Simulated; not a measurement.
# The Ta-Co system: small convex hull from a Python script

Wanted for the Ta-Co system: a small convex hull.

All numbers are computed with an electronic-structure code, driven from Python. Level of theory: DFT PBEsol, plane waves, PAW.

## (1) The system

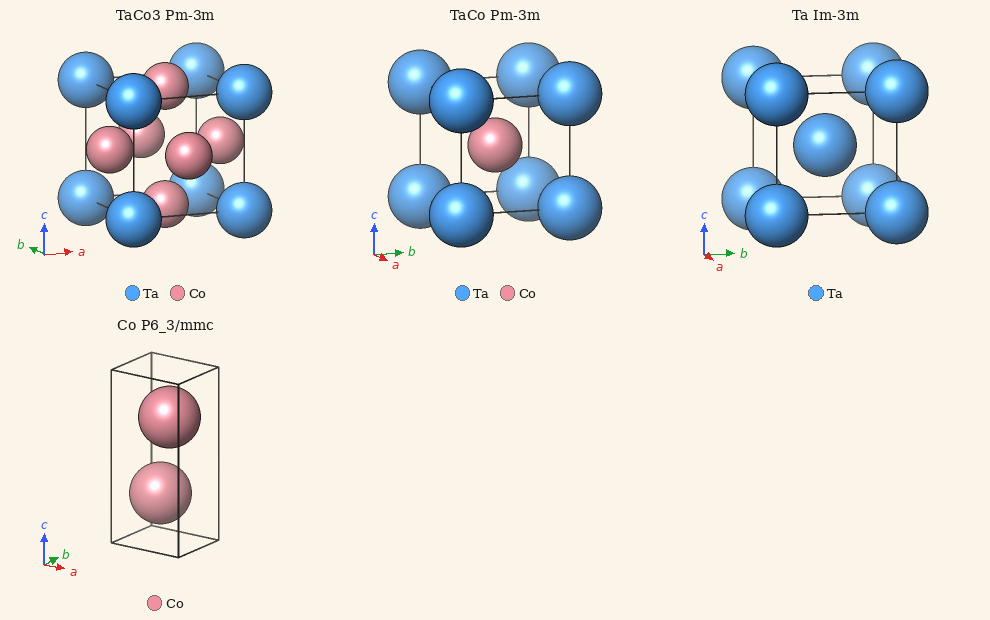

The starting structures, one conventional cell each, each at its own scale.

The script holds or builds the structure itself.

## (2) The script

hull_taco3.py reads:

```python
"""Convex hull of a few Ta-Co phases, after relaxing atoms and volume at fixed cell shape."""

from collections import Counter
import warnings

import dft as az
import numpy as np

FUNCTIONAL = "pbesol"
CUTOFF_EV = 420
MAX_ITERATIONS = 60
K_SPACING = 0.26
OCCUPATIONS = "fermi_dirac"
SIGMA = 0.1

POLARISED = {"TaCo3 Pm-3m", "TaCo Pm-3m", "Co"}


def run_phase(name, crystal):
    calc = (
        crystal.calculation()
        .functional(FUNCTIONAL)
        .basis(CUTOFF_EV, xc_grid=1)
        .accuracy("medium")
        .scf(max_iterations=MAX_ITERATIONS, self_checks="high")
        .kpoints(spacing=K_SPACING)
        .occupations(OCCUPATIONS, width=SIGMA)
    )
    if name in POLARISED:
        calc = calc.spin("collinear")
    calc = calc.relax(force_tolerance=0.03, fix_cell=["shape"])
    return calc.run(threads=1, backend="cpu")


def counts(outcome):
    return Counter(site.symbol for site in outcome.lattice.sites)

def formation_energy(outcome, mu):
    n = counts(outcome)
    return (outcome.report["energy_sigma0_ev"] - sum(k * mu[element] for element, k in n.items())) / sum(n.values())

warnings.simplefilter("ignore", az.DeckWarning)

phases = {}
taco3_pm_3m = (
    az.Lattice.cubic(3.67)
    .space_group(221)
    .atom("Ta", [0.0, 0.0, 0.0])
    .atom("Co", [0.0, 0.5, 0.5])
    .moments(Co=2.5)
)
phases["TaCo3 Pm-3m"] = taco3_pm_3m
taco_pm_3m = (
    az.Lattice.cubic(3.068399)
    .space_group(221)
    .atom("Ta", [0.0, 0.0, 0.0])
    .atom("Co", [0.5, 0.5, 0.5])
    .moments(Co=2.5)
)
phases["TaCo Pm-3m"] = taco_pm_3m
ta = (
    az.Lattice.of([-1.65128, 1.65128, 1.65128], [1.65128, -1.65128, 1.65128], [1.65128, 1.65128, -1.65128])
    .atom("Ta", [0.0, 0.0, 0.0])
)
phases["Ta"] = ta
co = (
    az.Lattice.from_parameters(2.5074, 2.5074, 4.0699, alpha=90, beta=90, gamma=120)
    .space_group(194)
    .atom("Co", [1 / 3, 2 / 3, 0.25])
    .moments(Co=2.5)
)
phases["Co"] = co

done = {}
for name, crystal in phases.items():
    done[name] = run_phase(name, crystal)
    print(f"{name}: {done[name].report['energy_sigma0_ev']:.4f} eV, {len(done[name].lattice.sites)} atoms")

# chemical potentials of the elements at zero temperature
references = {"Ta": "Ta", "Co": "Co"}
mu = {element: done[name].report["energy_sigma0_ev"] / len(done[name].lattice.sites) for element, name in references.items()}
points = sorted((counts(o)["Co"] / len(o.lattice.sites), formation_energy(o, mu), name) for name, o in done.items())

# walk in x and drop points that lie above the chord
hull = []
for x, e, _ in points:
    while len(hull) > 1 and (hull[-1][0] - hull[-2][0]) * (e - hull[-2][1]) - (hull[-1][1] - hull[-2][1]) * (x - hull[-2][0]) <= 0:
        hull.pop()
    hull.append((x, e))
rows = [(name, x, e, e - np.interp(x, *zip(*hull))) for x, e, name in points]
print("     phase       x(Co)  E_form (eV/atom)  above hull (eV/atom)")
for row in rows:
    print(f"{str(row[0]):>10}  {row[1]:10.3f}  {row[2]:16.4f}  {row[3]:20.4f}")
print("on the hull of these phases:", ", ".join(row[0] for row in rows if row[3] < 1e-6))
```

## (3) The calls as engine input

The package turns the script's settings into the engine's input (first run):

```yaml
crystal:
  lattice:
    bravais: cubic
    a: 3.67
  space_group: 221
  atoms:
    - { symbol: Ta, position: [0.0, 0.0, 0.0] }
    - { symbol: Co, position: [0.0, 0.5, 0.5] }
accuracy: medium
basis:
  ecutwfc: 420.0
  xc_grid: 1
kpoints:
  mp_grid:
    kspacing: 0.26
hamiltonian:
  xc: pbesol
magnetization:
  spin_polarized: true
  per_species:
    Co: 2.5
scf:
  max_iter: 60
  self_checks: high
  occupations:
    method: fermi_dirac
    width: 0.1
relax:
  f_tol: 0.03
  cell:
    fix: [shape]
```

## (4) Running it

On the command line:

```bash
> python hull_taco3.py
```

Standard output:

```text
RunWarning: the starting moments were not kept: the SCF closed with an absolute magnetisation of 2.0e-5 μB, where they sum to 7.5 μB in size (3 sites). That is at most 0.1 of that sum. Measured as dr2_m measures the in/out step, that magnetisation stands 2.7e-10 eV from none, at or under the dr2_threshold of 1.0e-7 [...]
TaCo3 Pm-3m: -25086.5858 eV, 4 atoms
TaCo Pm-3m: -14899.6828 eV, 2 atoms
Ta: -9806.5030 eV, 1 atoms
Co: -10185.9767 eV, 2 atoms
     phase       x(Co)  E_form (eV/atom)  above hull (eV/atom)
        Ta       0.000            0.0000                0.0000
TaCo Pm-3m       0.500           -0.0957                0.0906
TaCo3 Pm-3m       0.750           -0.2794                0.0000
        Co       1.000            0.0000                0.0000
on the hull of these phases: Ta, TaCo3 Pm-3m, Co
```

(Warnings from the package without file and line, shortened, repeats left out.)

Wall time 94 s (1 thread of Arm Neoverse V2, shared host); peak memory 0.45 GiB.

Lines on the test bed's own set-up are left out of the output.

## (5) The engine's runs

The 4 runs, in the order started:

```csv
run,system,space group at the end,spin polarised,energy (eV/atom),from the elements (meV/atom),final volume (Å³/atom),pressure (GPa),moment (μB/cell),SCF cycles in all,CPU time (s)
1,TaCo3 (4 atoms),Pm-3m,yes,-6271.6464,-279.4,11.57,0.00,0.00,77,38
2,TaCo (2 atoms),Pm-3m,yes,-7449.8414,-95.7,13.89,0.00,0.87,112,26
3,Ta (1 atom),Im-3m,not set,-9806.5030,0.0,17.66,-0.01,0.00,22,2.4
4,Co (2 atoms),P6_3/mmc,yes,-5092.9884,0.0,10.38,0.00,3.13,56,27
```

Energies are extrapolated to zero smearing width, as in the script. Totals carry meaning only in balanced differences at one level of theory.

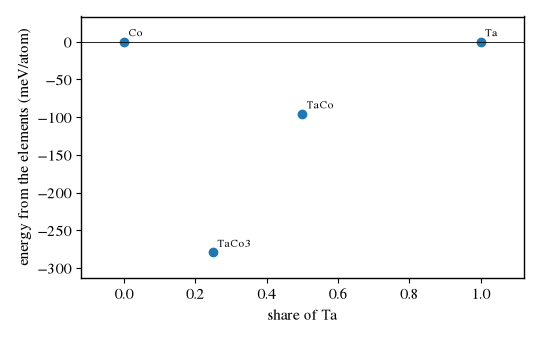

Energy from the elements against composition.

## (6) How the relaxation of run 3 went

Relaxation path:

```csv
step,energy from step 1 (eV/cell),largest force component (eV/Å),pressure (GPa),volume (Å³)
1,0.0000,0.0000,-3.95,18.01
2,0.0375,0.0000,14.02,16.64
3,-0.0045,0.0000,-0.36,17.69
4,-0.0045,0.0000,0.00,17.66
5,-0.0044,0.0000,-0.01,17.66
```

Step 1 is the start. Step 5 repeats the geometry before it on a plane-wave basis chosen anew for that cell, so its energy need not be comparable with the rows above. Step 2 was tried and not accepted.

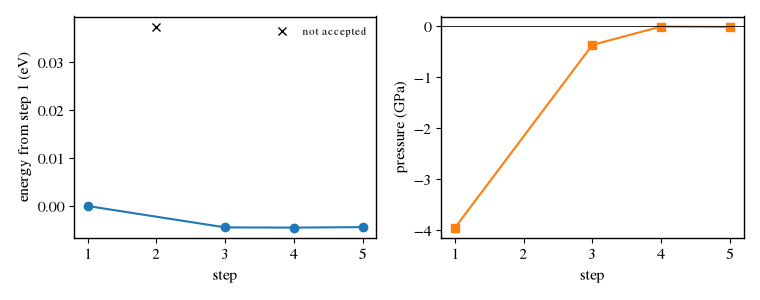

Energy and pressure along the relaxation.

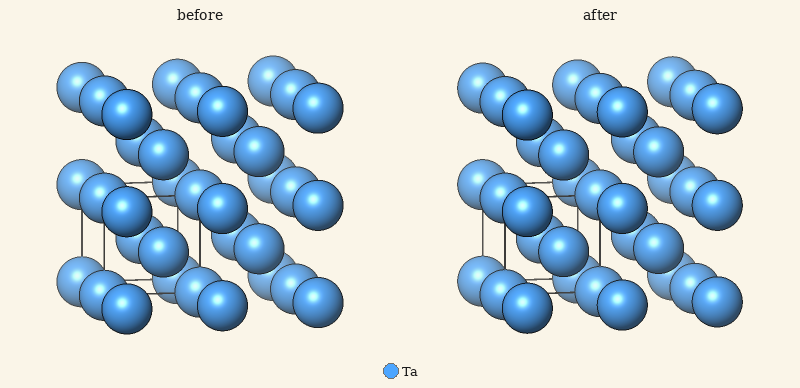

Before and after, at one scale. The change is too small to see at this scale.

Lengths and angles in the start's conventional setting:

|  | before | after | change |
| --- | --- | --- | --- |
| a (Å) | 3.303 | 3.281 | -0.7 % |
| b (Å) | 3.303 | 3.281 | -0.7 % |
| c (Å) | 3.303 | 3.281 | -0.7 % |
| volume (Å³/atom) | 18.01 | 17.66 | -1.9 % |
| shortest distance (Å) | 2.860 | 2.841 | -0.7 % |
| space group (0.01 Å) | Im-3m | Im-3m | same |

Forces and stress were held to the start's 48 operations: a distortion of lower symmetry was not tested.

## (7) Path of the relaxation of run 4

Relaxation path:

```
step  energy from step 1 (eV/cell)  largest force component (eV/Å)  pressure (GPa)  volume (Å³)
   1                        0.0000                          0.0000          -13.10        22.16
   2                       -0.0485                          0.0000           -6.42        21.39
   3                       -0.0622                          0.0000            0.77        20.69
   4                       -0.0622                          0.0000           -0.04        20.77
   5                       -0.0609                          0.0000           -0.13        20.77
   6                       -0.0609                          0.0000            0.00        20.75
   7                       -0.0609                          0.0000            0.00        20.75
```

Step 1 is the start. Steps 5, 7 each repeat the geometry before them on a plane-wave basis chosen anew, so the energy can jump there without any move.

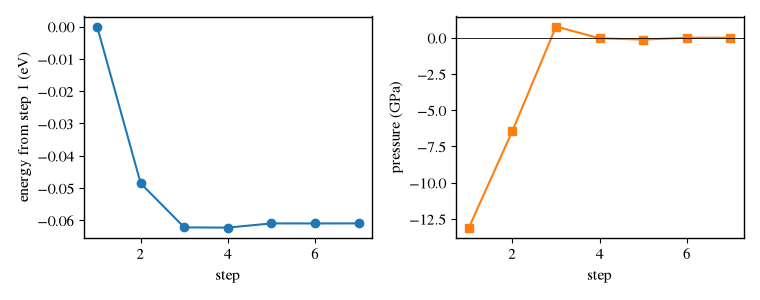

Energy and pressure along the relaxation.

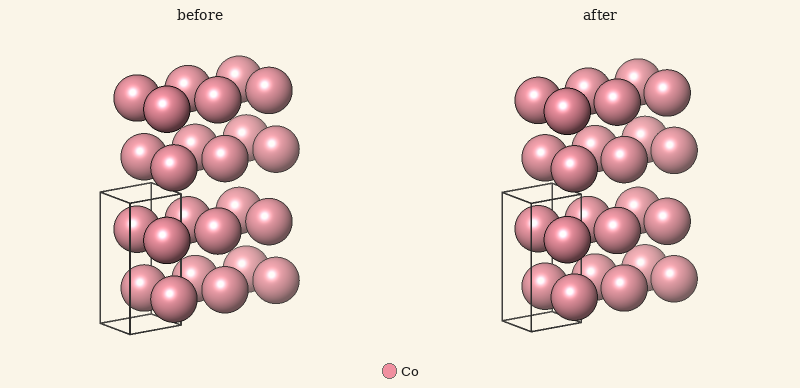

Before and after, at one scale.

|  | before | after | change |
| --- | --- | --- | --- |
| a (Å) | 2.507 | 2.453 | -2.2 % |
| b (Å) | 2.507 | 2.453 | -2.2 % |
| c (Å) | 4.070 | 3.982 | -2.2 % |
| volume (Å³/atom) | 11.08 | 10.38 | -6.3 % |
| shortest distance (Å) | 2.497 | 2.443 | -2.2 % |
| space group (0.01 Å) | P6_3/mmc | P6_3/mmc | same |

Forces and stress were held to the start's 24 operations: a distortion of lower symmetry was not tested.

## (8) Results

| quantity | value |
| --- | --- |
| on the hull of these phases | Ta, TaCo3 Pm-3m, Co |
| runs compared | 4 |
| energy of TaCo3 (run 1) from the elements | -279 meV/atom |
| energy of TaCo (run 2) from the elements | -96 meV/atom |

In words: Among these few phases the hull runs through Ta, TaCo3 Pm-3m, Co; other phases, not tried, may lie lower. TaCo3 lies 279 meV/atom below its elements, the most of the cells tried. In run 3, the volume shrank by 1.9 % over 2 moves, and the space group stayed Im-3m. In run 4, over 4 moves the cell shrank by 6.3 % in volume, and the space group stayed P6_3/mmc. Reading the output:
- The SCF didn't keep the moments it started from (some shrank, vanished or turned); what is printed is the state reached.
- For the metals among these cells the mesh is coarse, so their volumes and pressures are rough.
- Atoms and volume are relaxed with the cell's shape held, which in cells of lower than cubic symmetry can hide stresses and shift volumes.
- Spin-orbit coupling, which matters for elements this heavy, is left out.
- Differences under about 40 meV an atom lie within the error of mesh and functional, so such verdicts may flip; only the cells listed enter the hull. The starting moments were not kept in at least one run, so it stands on a weaker or other magnetic state than the one typed.
